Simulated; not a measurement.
# Ti: a line through a two-coordinate scan

One line of a two-coordinate grid on Ti (Fm-3m, No. 225; 1 atom in the cell): total spin moment of the cell, held fixed is varied, at volume per atom = 17.38 Å³.

This is Ti in the fcc structure; at room conditions it is hcp.

Program: an electronic-structure code. Level of theory: DFT PBE, scalar-relativistic, plane waves, PAW. These are calculated values, not measurements.

27 further runs of the same task are left out: 27 set aside as unsound or not needed.

### 1 The structure to begin with

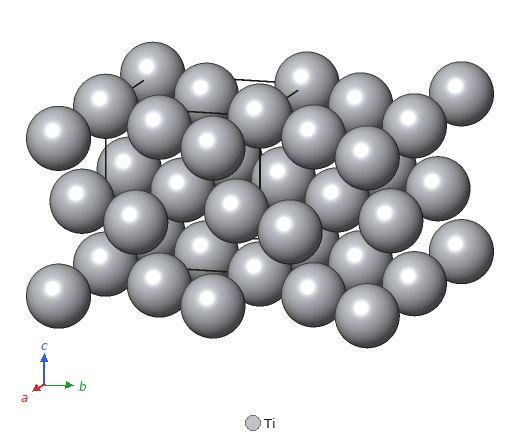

The starting structure, seen slightly off an axis (titanium light grey). 2×2×1 cells are drawn. Atoms on the faces are drawn again on the opposite ones. The cell drawn here is the conventional one.

Coordinates:

```xyz
1
Lattice="0.0000 2.0560 2.0560 2.0560 0.0000 2.0560 2.0560 2.0560 0.0000" Properties=species:S:1:pos:R:3 pbc="T T T"
Ti    0.0000    0.0000    0.0000
```

This cell was relaxed beforehand with the same method: volume 17.38 Å³/atom, gap on the mesh none (metal).

### 2 What is varied

The energy is mapped over volume and a fixed ferromagnetic moment.

First coordinate, volume per atom: 7 values from 14.25 to 20.51 Å³. Second coordinate, total spin moment of the cell, held fixed: 9 values from 0.000 to 1.000 μB.

Nothing else is relaxed (shape and fractional coordinates fixed). Points are written as (first, second).

### 3 Point (17.38 Å³, 0.000 μB)

File input.yaml:

```yaml
crystal:
  lattice:
    - [0.0, 2.0559779607, 2.0559779607]
    - [2.0559779607, 0.0, 2.0559779607]
    - [2.0559779607, 2.0559779607, 0.0]
  atoms:
    - { symbol: Ti, position: [0.0, 0.0, 0.0] }
basis:
  ecutwfc: 520.0
kpoints:
  mp_grid: { grid: [20, 20, 20] }
hamiltonian:
  xc: pbe
  pseudopotentials: { kind: paw }
scf:
  occupations: { method: gaussian, width: 0.15 }
  lower_state_search: "off"
output:
  forces: true
  stress: true
  eigenvalues: true
```

Command:

```bash
$ dft run input.yaml --threads 1 --pin off --max-ram 2048MiB --backend cpu --events-out ev --progress --plain --runs-dir out
```

Log:

```text
Warning: RAYON_NUM_THREADS=1 ignored (pool sized by the plan → 1); use --threads N
Engine: dft, aarch64-unknown-linux-gnu
Pseudopotentials: kind: paw
Pseudopotential: Ti, paw, valence charge 12, recommended cutoff 420 eV (normal), Ti.paw
Functional definition: PBE
  parameter kappa = 0.804
  parameter beta = 0.06672455060314922
  exchange = pbe_x(kappa = kappa, mu = beta*pi^2/3)
  correlation = pbe_c(beta = beta)
Crystal: 1 atoms, lattice volume = 17.381 Å³
Basis set: ecut = 520 eV, 459 PW (Γ), exchange–correlation on 48×48×48 points (8 copies of the dense FFT grid, shifted against one another)
Bands: 10, of which v1, the nominal top of the filled ones, is band 6 counted from 1 (5 counted from 0)
Symmetry: 48 space group operations
Space group: Fm-3m (ITA 225), of the structure as read, at distance tolerance 2.6e-5 Å
k-points: 256 of 8000
Non-local potential: Ti, projectors of the file, l = 0: 3, l = 1: 2, l = 2: 3, l = 3: 1
PAW form: soft (Blöchl's): semilocal exchange-correlation on the pseudo side does not see the compensation charge
PAW one-centre angular grid: Ti, 590 points (default); XC on 64 Gauss nodes
Initial density: superposition of atomic densities (neutral atoms: chi_scale 0, normalization atom), corrected by the library's trained network
Initial wavefunctions: pseudopotential atomic-orbital guess
Functional: x = pbe(κ = 0.804, μ = 0.2195149727645171), c = pbe(β = 0.06672455060314922)
SCF iter   1: F=—  HF=-2499.619321 eV  |F-HF|=—  |Δ(HF+E_count)|=         —  Δρ=2.35e-3  dr2=3.04e-4  ethr=1.77e-3  ⟨swp⟩=4.5  Hψ=13332  notcnv=0
preconditioner: auto → none  [metal: Δε(μ)=0.005 eV  Ē_g=4.122 eV  σ=0.150 eV  W_gap=0.02  n_scr=0 (ndim 8)  ℏωp=17.8 eV  f_vac=0.000  D(μ)=1.73/eV (n_scr^D=14)]
SCF iter   2: F=—  HF=-2499.619390 eV  |F-HF|=—  |Δ(HF+E_count)|=   6.95e-5  Δρ=1.17e-3  dr2=5.19e-5  ethr=2.53e-6  ⟨swp⟩=2.3  Hψ=5465  notcnv=0
SCF iter   3: F=—  HF=-2499.619505 eV  |F-HF|=—  |Δ(HF+E_count)|=   1.15e-4  Δρ=3.93e-4  dr2=1.33e-5  ethr=4.32e-7  ⟨swp⟩=2.7  Hψ=3815  notcnv=0
SCF iter   4: F=—  HF=-2499.619513 eV  |F-HF|=—  |Δ(HF+E_count)|=   7.37e-6  Δρ=3.55e-5  dr2=1.58e-7  ethr=1.11e-7  ⟨swp⟩=2.7  Hψ=4125  notcnv=0
iter 5 did not close the SCF: its close was put off for the readings that it lacked (scf_convergence_deferred on its scf_iter line)
SCF iter   5: F=-2499.619512 eV  HF=-2499.619513 eV  |F-HF|=6.84e-9  |Δ(HF+E_count)|=   4.87e-9  Δρ=7.84e-6  dr2=9.67e-9  ethr=1.31e-9  ⟨swp⟩=2.9  Hψ=4229  notcnv=0
SCF iter   6: F=-2499.619513 eV  HF=-2499.619513 eV  |F-HF|=1.10e-9  |Δ(HF+E_count)|=   1.54e-9  Δρ=2.93e-6  dr2=1.50e-9  ethr=8.06e-11  ⟨swp⟩=2.0  Hψ=7753  notcnv=0
SCF 1 converged in 6 iterations: F = -2499.619513 eV  dr2 = 1.50e-9
SCF converged after 6 iterations
Free energy (F): -2499.619513 eV
Harris-Foulkes:  -2499.619513 eV  (|F-HF|=1.10e-9)
Internal energy: -2499.600018 eV  (E = F + TS)
E sigma→0 (E₀):  -2499.609765 eV
Entropy (-TS):   -0.019494 eV (-19.494 meV/atom)
Fermi energy:    13.251281 eV
--- Per-component energies (eV) ---
  E_band       = -157.295172
  E_kinetic    = 272.497749
  E_local      = -813.262885  (includes V_loc(G=0)·N_el)
  E_nonlocal   = 8.158317
  E_hartree    = 334.098551
  E_xc         = -97.440772
  E_vxc        = -121.903087  (∫ρ·V_xc dr)
  E_paw        = -1047.639624  (= ΣΔE_a)
  E_vpaw       = -170.983786  (= ΣTr[D̂ρ^β])
  E_aug_tail   = 0.000057  (compensation charges beyond the density's cutoff)
  E_ewald      = -1156.011411
  E_smearing   = -0.019494  (= −TS)
  E_closure    = 0.000000  (closes the sum)
  Σ components = -2499.619513   (vs F -2499.619513, Δ=0.00e0)
--- Forces (eV/Å), atoms counted from 1 ---
  atom   1  Ti    -0.00000000     0.00000000     0.00000000
  max |Σ_I F_I| component: 3.08e-32 eV/Å
--- Stress (GPa, compression-positive) ---
        0.065132      -0.000000      -0.000000
       -0.000000       0.065132      -0.000000
       -0.000000       0.000000       0.065132
  P = ⅓ Tr σ = 0.0651 GPa (0.651 kbar)
--- Band table (eV; the first three rows and the last of 256) ---
  k-point 0: bands = ["-43.4151", "-19.2902", "-19.2902", "-19.2902", "7.1811", "14.1297", "14.1297", "14.1297", "15.7649", "15.7649"]
  k-point 1: bands = ["-43.4122", "-19.3072", "-19.2924", "-19.2924", "7.2621", "14.0790", "14.1595", "14.1595", "15.7453", "15.7453"]
  k-point 2: bands = ["-43.4035", "-19.3564", "-19.2985", "-19.2985", "7.5007", "13.9380", "14.2393", "14.2393", "15.6983", "15.6983"]
  k-point 255: bands = ["-43.2521", "-19.7222", "-19.7222", "-19.5352", "11.7320", "12.8689", "12.8689", "15.3889", "17.1104", "21.6152"]
```

It took 5.8 s on 1 thread of Arm Neoverse N1, shared host; peak memory 0.33 GiB.

### 4 Grid point (17.38 Å³, 0.250 μB)

Changes to input.yaml since step 3:

```diff
@@ -6,3 +6,3 @@
   atoms:
-    - { symbol: Ti, position: [0.0, 0.0, 0.0] }
+    - { symbol: Ti, position: [0.0, 0.0, 0.0], spin: 0.25 }
 basis:
@@ -21 +21,6 @@
   eigenvalues: true
+  populations: true
+magnetization:
+  spin_polarized: true
+  initial_magnetization: 0.25
+  spin_locking: { lock_magnetization: hard }
```

Command:

```bash
$ dft run input.yaml --threads 1 --pin off --max-ram 2048MiB --backend cpu --events-out ev --progress --plain --runs-dir out
```

Log:

```text
[... 35 lines left out ...]
SCF 1 converged in 8 iterations: F = -2499.613228 eV  dr2 = 1.59e-12
SCF converged after 8 iterations
Stability checked in part: among states of this total moment the steps that led to this state did not find it unstable. No probe was made; neither looks for a lower state of another moment (fixed_total_moment; see scf.lower_state_search)
Magnetization: 0.2500 μB (6.1250 up, 5.8750 down)
Absolute magnetization: 0.2500 μB (∫|ρ↑−ρ↓|, with the PAW one-centre terms)
Spin contamination: 0.0003 ħ² per cell (⟨S²⟩ above its minimum at these occupations)
Per-site moments (μB) at R_I (Å): [(0.18408370207501193, 1.1993816653343738)]
Free energy (F): -2499.613228 eV
Harris-Foulkes:  -2499.613228 eV  (|F-HF|=3.91e-11)
Internal energy: -2499.593912 eV  (E = F + TS)
E sigma→0 (E₀):  -2499.603570 eV
Entropy (-TS):   -0.019316 eV (-19.316 meV/atom)
Fermi energy:    13.255635 (↑ 13.306174, ↓ 13.205097) eV
--- Per-component energies (eV) ---
  E_band       = -157.259629
  E_kinetic    = 272.521985
  E_local      = -813.315491  (includes V_loc(G=0)·N_el)
  E_nonlocal   = 8.173578
  E_hartree    = 334.136829
  E_xc         = -97.449116
  E_vxc        = -121.914567  (∫ρ·V_xc dr)
  E_paw        = -1047.650343  (= ΣΔE_a)
  E_vpaw       = -170.998814  (= ΣTr[D̂ρ^β])
  E_aug_tail   = 0.000057  (compensation charges beyond the density's cutoff)
  E_ewald      = -1156.011411
  E_smearing   = -0.019316  (= −TS)
  E_closure    = 0.000000  (closes the sum)
  Σ components = -2499.613228   (vs F -2499.613228, Δ=0.00e0)
--- Forces (eV/Å), atoms counted from 1 ---
  atom   1  Ti    -0.00000000    -0.00000000    -0.00000000
  max |Σ_I F_I| component: 6.98e-32 eV/Å
--- Stress (GPa, compression-positive) ---
        0.233553      -0.000000      -0.000000
        0.000000       0.233553       0.000000
        0.000000       0.000000       0.233553
  P = ⅓ Tr σ = 0.2336 GPa (2.336 kbar)
--- Band table (eV; the first three rows and the last of 512) ---
  k-point 0 ↑: bands = ["-43.4845", "-19.3593", "-19.3593", "-19.3593", "7.0875", "14.0368", "14.0368", "14.0368", "15.7149", "15.7149", "28.3570"]
  k-point 1 ↑: bands = ["-43.4815", "-19.3764", "-19.3615", "-19.3615", "7.1685", "13.9858", "14.0666", "14.0666", "15.6952", "15.6952", "28.4246"]
  k-point 2 ↑: bands = ["-43.4729", "-19.4256", "-19.3677", "-19.3677", "7.4071", "13.8441", "14.1469", "14.1469", "15.6479", "15.6479", "28.5621"]
  k-point 255 ↓: bands = ["-43.1745", "-19.6443", "-19.6443", "-19.4577", "11.7909", "12.9767", "12.9767", "15.4468", "17.2055", "21.7174", "21.7174"]
--- Löwdin populations: 1 site ---
  site symbol       q [e]    m [muB]
     0     Ti     11.8591     0.2292
  spilling = 0.011745 (of n_electrons = 12.000000)
```

Wall time 20 s (1 thread of Arm Neoverse N1, shared host); peak memory 0.38 GiB.

### 5 Grid point (17.38 Å³, 0.375 μB)

Changes to input.yaml since step 4:

```diff
@@ -6,3 +6,3 @@
   atoms:
-    - { symbol: Ti, position: [0.0, 0.0, 0.0], spin: 0.25 }
+    - { symbol: Ti, position: [0.0, 0.0, 0.0], spin: 0.375 }
 basis:
@@ -24,3 +24,3 @@
   spin_polarized: true
-  initial_magnetization: 0.25
+  initial_magnetization: 0.375
   spin_locking: { lock_magnetization: hard }
```

Command:

```bash
$ dft run input.yaml --threads 1 --pin off --max-ram 2048MiB --backend cpu --events-out ev --progress --plain --runs-dir out
```

Log:

```text
[... 35 lines left out ...]
SCF 1 converged in 8 iterations: F = -2499.605266 eV  dr2 = 1.06e-12
SCF converged after 8 iterations
Stability checked in part: among states of this total moment the steps that led to this state did not find it unstable. No probe was made; neither looks for a lower state of another moment (fixed_total_moment; see scf.lower_state_search)
Magnetization: 0.3750 μB (6.1875 up, 5.8125 down)
Absolute magnetization: 0.3750 μB (∫|ρ↑−ρ↓|, with the PAW one-centre terms)
Spin contamination: 0.0005 ħ² per cell (⟨S²⟩ above its minimum at these occupations)
Per-site moments (μB) at R_I (Å): [(0.2762689536182764, 1.1993816653343738)]
Free energy (F): -2499.605266 eV
Harris-Foulkes:  -2499.605266 eV  (|F-HF|=4.68e-11)
Internal energy: -2499.586147 eV  (E = F + TS)
E sigma→0 (E₀):  -2499.595706 eV
Entropy (-TS):   -0.019119 eV (-19.119 meV/atom)
Fermi energy:    13.259617 (↑ 13.336699, ↓ 13.182535) eV
--- Per-component energies (eV) ---
  E_band       = -157.209278
  E_kinetic    = 272.553796
  E_local      = -813.387926  (includes V_loc(G=0)·N_el)
  E_nonlocal   = 8.193958
  E_hartree    = 334.189491
  E_xc         = -97.459643
  E_vxc        = -121.929068  (∫ρ·V_xc dr)
  E_paw        = -1047.664469  (= ΣΔE_a)
  E_vpaw       = -171.019108  (= ΣTr[D̂ρ^β])
  E_aug_tail   = 0.000057  (compensation charges beyond the density's cutoff)
  E_ewald      = -1156.011411
  E_smearing   = -0.019119  (= −TS)
  E_closure    = -0.000000  (closes the sum)
  Σ components = -2499.605266   (vs F -2499.605266, Δ=0.00e0)
--- Forces (eV/Å), atoms counted from 1 ---
  atom   1  Ti    -0.00000000    -0.00000000     0.00000000
  max |Σ_I F_I| component: 3.90e-32 eV/Å
--- Stress (GPa, compression-positive) ---
        0.441444       0.000000      -0.000000
       -0.000000       0.441444       0.000000
        0.000000       0.000000       0.441444
  P = ⅓ Tr σ = 0.4414 GPa (4.414 kbar)
--- Band table (eV; the first three rows and the last of 512) ---
  k-point 0 ↑: bands = ["-43.5155", "-19.3904", "-19.3904", "-19.3904", "7.0419", "13.9936", "13.9936", "13.9936", "15.6917", "15.6917", "28.2916"]
  k-point 1 ↑: bands = ["-43.5125", "-19.4075", "-19.3925", "-19.3925", "7.1229", "13.9424", "14.0234", "14.0234", "15.6720", "15.6720", "28.3597"]
  k-point 2 ↑: bands = ["-43.5039", "-19.4568", "-19.3987", "-19.3987", "7.3616", "13.8003", "14.1039", "14.1039", "15.6246", "15.6246", "28.4990"]
  k-point 255 ↓: bands = ["-43.1317", "-19.6016", "-19.6016", "-19.4153", "11.8221", "13.0330", "13.0330", "15.4788", "17.2563", "21.7708", "21.7708"]
--- Löwdin populations: 1 site ---
  site symbol       q [e]    m [muB]
     0     Ti     11.8579     0.3436
  spilling = 0.011841 (of n_electrons = 12.000000)
```

Run time: 21 s. Hardware: 1 thread of Arm Neoverse N1, shared host; peak memory 0.37 GiB.

### 6 Point (17.38 Å³, 0.500 μB)

Changes to input.yaml since step 5:

```diff
@@ -6,3 +6,3 @@
   atoms:
-    - { symbol: Ti, position: [0.0, 0.0, 0.0], spin: 0.375 }
+    - { symbol: Ti, position: [0.0, 0.0, 0.0], spin: 0.5 }
 basis:
@@ -24,3 +24,3 @@
   spin_polarized: true
-  initial_magnetization: 0.375
+  initial_magnetization: 0.5
   spin_locking: { lock_magnetization: hard }
```

Command:

```bash
$ dft run input.yaml --threads 1 --pin off --max-ram 2048MiB --backend cpu --events-out ev --progress --plain --runs-dir out
```

Log:

```text
Warning: output.stress: scf.convergence.dr2_threshold = 1e-7 eV (the SCF's general default) is looser than the 1e-10 eV advised for a printed stress (1e-10 eV for each atom of the cell: 1). What an SCF threshold leaves in a stress goes as its square root, and in the free energy as the threshold itself, and one threshold admits the most on a small cell: of the crystals measured, under no hybrid functional and no lock of the moments, on runs that ended without the residual-converged pass, on stresses that held no estimate of that error, the worst erred by over 100 MPa in a component at 1e-7 eV an atom and by under 5 at 1e-10. Set scf.convergence.dr2_threshold to 1e-10 eV or tighter. The threshold is an SCF's pass mark: one that does not reach it within its budget of iterations ends unconverged, or closes short of it on a stop that the run arms, and scf.convergence.dr2_threshold's page says what that costs each kind of run
Warning: RAYON_NUM_THREADS=1 ignored (pool sized by the plan → 1); use --threads N
[... 8 set-up lines as earlier in the session ...]
Crystal: 1 atoms, lattice volume = 17.381 Å³
Basis set: ecut = 520 eV, 459 PW (Γ), exchange–correlation on 48×48×48 points (8 copies of the dense FFT grid, shifted against one another)
Bands: 11, of which v1, the nominal top of the filled ones, is band 6 counted from 1 (5 counted from 0)
[... 2 set-up lines as earlier in the session ...]
Magnetic group: BNS 225.116 (UNI 1618), of the structure as read, at distance tolerance 2.6e-5 Å
k-points: 256 of 8000
[... 3 set-up lines as earlier in the session ...]
Initial density: superposition of atomic densities (chi_scale 0.1, normalization cell)
Starting moments: Σ|m| = 0.5 μB on 1 of 1 site
[... 2 set-up lines as earlier in the session ...]
SCF iter   1: F=—  HF=-2499.736696 eV  |F-HF|=—  |Δ(HF+E_count)|=         —  Δρ=4.05e-2 (↑4.05e-2 ↓1.40e-2)  dr2=5.11e-1  dr2_m=3.46e-2  M=0.500 μB ∫|m|=0.500 μB  β_m=0.30  ethr=3.10e-3  ⟨swp⟩=4.5  Hψ=28390  notcnv=0
preconditioner: auto → none  [metal: Δε(μ)=0.003 eV  Ē_g=6.102 eV  σ=0.150 eV  W_gap=0.01  n_scr=0 (ndim 8)  ℏωp=17.8 eV  f_vac=0.000  D(μ)=1.59/eV (n_scr^D=14)]
SCF iter   2: F=—  HF=-2499.593043 eV  |F-HF|=—  |Δ(HF+E_count)|=   1.44e-1  Δρ=1.70e-2 (↑1.70e-2 ↓7.83e-3)  dr2=4.78e-2  dr2_m=1.56e-2  M=0.500 μB ∫|m|=0.500 μB  β_m=0.37  ethr=3.10e-3  ⟨swp⟩=2.0  Hψ=11924  notcnv=0  defer=251
SCF iter   3: F=—  HF=-2499.589766 eV  |F-HF|=—  |Δ(HF+E_count)|=   3.28e-3  Δρ=6.99e-3 (↑6.25e-3 ↓6.99e-3)  dr2=3.29e-3  dr2_m=4.89e-3  M=0.500 μB ∫|m|=0.500 μB  β_m=0.66  ethr=3.98e-4  ⟨swp⟩=2.5  Hψ=9187  notcnv=0  defer=253
SCF iter   4: F=—  HF=-2499.593853 eV  |F-HF|=—  |Δ(HF+E_count)|=   4.09e-3  Δρ=9.14e-4 (↑9.14e-4 ↓3.96e-4)  dr2=6.01e-5  dr2_m=6.04e-5  M=0.500 μB ∫|m|=0.500 μB  β_m=0.78  ethr=2.74e-5  ⟨swp⟩=2.5  Hψ=10540  notcnv=0  defer=253
SCF iter   5: F=—  HF=-2499.593898 eV  |F-HF|=—  |Δ(HF+E_count)|=   4.43e-5  Δρ=2.03e-4 (↑3.89e-5 ↓2.03e-4)  dr2=8.06e-6  dr2_m=1.61e-6  M=0.500 μB ∫|m|=0.500 μB  β_m=0.89  ethr=5.01e-7  ⟨swp⟩=2.0  Hψ=8596  notcnv=0  defer=253
iter 6 did not close the SCF: its close was put off for a magnetic moment that had not settled (scf_convergence_deferred on its scf_iter line)
SCF iter   6: F=-2499.593900 eV  HF=-2499.593900 eV  |F-HF|=5.81e-8  |Δ(HF+E_count)|=   2.42e-6  Δρ=2.62e-5 (↑2.62e-5 ↓1.79e-5)  dr2=9.26e-8  dr2_m=5.17e-8  M=0.500 μB ∫|m|=0.500 μB  β_m=0.95  ethr=8.33e-10  ⟨swp⟩=5.1  Hψ=28116  notcnv=0
iter 7 did not close the SCF: its close was put off for a magnetic moment that had not settled (scf_convergence_deferred on its scf_iter line)
SCF iter   7: F=-2499.593900 eV  HF=-2499.593900 eV  |F-HF|=3.81e-9  |Δ(HF+E_count)|=   1.59e-7  Δρ=3.39e-6 (↑2.10e-6 ↓3.39e-6)  dr2=2.94e-10  dr2_m=1.16e-9  M=0.500 μB ∫|m|=0.500 μB  β_m=0.97  ethr=7.72e-10  ⟨swp⟩=2.5  Hψ=21018  notcnv=0
SCF iter   8: F=-2499.593900 eV  HF=-2499.593900 eV  |F-HF|=6.32e-11  |Δ(HF+E_count)|=   5.64e-9  Δρ=3.35e-7 (↑3.02e-7 ↓3.35e-7)  dr2=6.19e-13  dr2_m=1.57e-11  M=0.500 μB ∫|m|=0.500 μB  ethr=2.45e-12  ⟨swp⟩=1.0  Hψ=16421  notcnv=0
SCF 1 converged in 8 iterations: F = -2499.593900 eV  dr2 = 6.19e-13
SCF converged after 8 iterations
Stability checked in part: among states of this total moment the steps that led to this state did not find it unstable. No probe was made; neither looks for a lower state of another moment (fixed_total_moment; see scf.lower_state_search)
Magnetization: 0.5000 μB (6.2500 up, 5.7500 down)
Absolute magnetization: 0.5000 μB (∫|ρ↑−ρ↓|, with the PAW one-centre terms)
Spin contamination: 0.0006 ħ² per cell (⟨S²⟩ above its minimum at these occupations)
Per-site moments (μB) at R_I (Å): [(0.3688183460158119, 1.1993816653343738)]
Free energy (F): -2499.593900 eV
Harris-Foulkes:  -2499.593900 eV  (|F-HF|=6.32e-11)
Internal energy: -2499.575012 eV  (E = F + TS)
E sigma→0 (E₀):  -2499.584456 eV
Entropy (-TS):   -0.018888 eV (-18.888 meV/atom)
Fermi energy:    13.262855 (↑ 13.367911, ↓ 13.157799) eV
--- Per-component energies (eV) ---
  E_band       = -157.136181
  E_kinetic    = 272.599041
  E_local      = -813.493155  (includes V_loc(G=0)·N_el)
  E_nonlocal   = 8.223422
  E_hartree    = 334.266024
  E_xc         = -97.474236
  E_vxc        = -121.949213  (∫ρ·V_xc dr)
  E_paw        = -1047.684755  (= ΣΔE_a)
  E_vpaw       = -171.048395  (= ΣTr[D̂ρ^β])
  E_aug_tail   = 0.000057  (compensation charges beyond the density's cutoff)
  E_ewald      = -1156.011411
  E_smearing   = -0.018888  (= −TS)
  E_closure    = 0.000000  (closes the sum)
  Σ components = -2499.593900   (vs F -2499.593900, Δ=0.00e0)
--- Forces (eV/Å), atoms counted from 1 ---
  atom   1  Ti    -0.00000000    -0.00000000    -0.00000000
  max |Σ_I F_I| component: 8.22e-32 eV/Å
--- Stress (GPa, compression-positive) ---
        0.733406      -0.000000      -0.000000
        0.000000       0.733406       0.000000
        0.000000      -0.000000       0.733406
  P = ⅓ Tr σ = 0.7334 GPa (7.334 kbar)
--- Band table (eV; the first three rows and the last of 512) ---
  k-point 0 ↑: bands = ["-43.5442", "-19.4193", "-19.4193", "-19.4193", "6.9974", "13.9527", "13.9527", "13.9527", "15.6691", "15.6691", "28.2294"]
  k-point 1 ↑: bands = ["-43.5412", "-19.4364", "-19.4214", "-19.4214", "7.0785", "13.9014", "13.9826", "13.9826", "15.6495", "15.6495", "28.2979"]
  k-point 2 ↑: bands = ["-43.5326", "-19.4858", "-19.4277", "-19.4277", "7.3171", "13.7589", "14.0632", "14.0632", "15.6018", "15.6018", "28.4389"]
  k-point 255 ↓: bands = ["-43.0859", "-19.5562", "-19.5562", "-19.3701", "11.8550", "13.0904", "13.0904", "15.5134", "17.3090", "21.8254", "21.8254"]
--- Löwdin populations: 1 site ---
  site symbol       q [e]    m [muB]
     0     Ti     11.8567     0.4584
  spilling = 0.011943 (of n_electrons = 12.000000)
```

Wall time 21 s (1 thread of Arm Neoverse N1, shared host); peak memory 0.38 GiB.

(Part 1 of 2 ends here.)
